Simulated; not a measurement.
# Spin–orbit coupling in the absorption of CdTe

CdTe in the cubic space group F4̄3m; a = 6.410 Å. Both runs use PBE on 8 × 8 × 8 k-points, from independent transitions between the bands; one adds spin–orbit coupling. The plot shows ε₂.

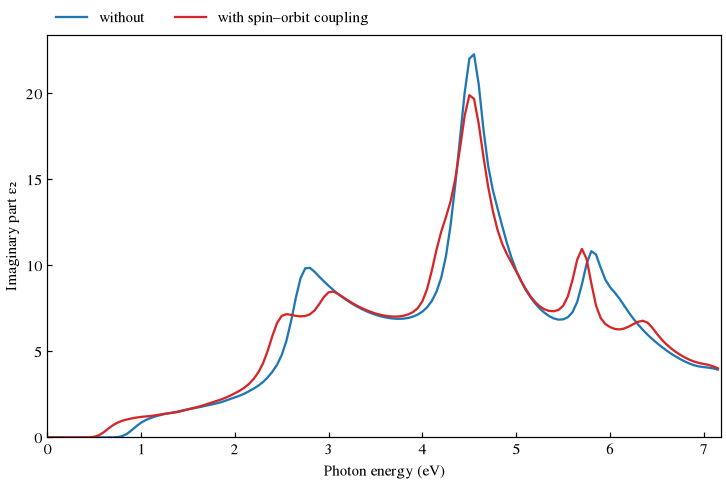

| run | smallest vertical gap (eV) | ε∞ | one peak of ε₂ (eV) |
| --- | --- | --- | --- |
| without | 0.87 | 9.01 | 4.5 |
| with spin–orbit coupling | 0.60 | 9.30 | 4.5 |

The coupling changes the smallest vertical gap by −0.27 eV. In the range drawn the two curves lie at most 13 % of the tallest peak apart. Small bumps can be left over from the k-mesh. Excitons are missing, so measured absorption is stronger near its onset. Local fields are left out. PBE as a rule gives too small a gap.

Values given without a source come from calculations.

Measured cost of the runs behind these results (SCF and optical response, CdTe, 2 atoms, k-mesh 6×6×6, cutoff 420 eV, dense mesh 8×8×8), all on 4 threads of AMD EPYC 7R43 (Zen 3), shared host:

| level | wall time |
| --- | --- |
| PBE | 13 s |
| PBE, spin-orbit | 79 s |
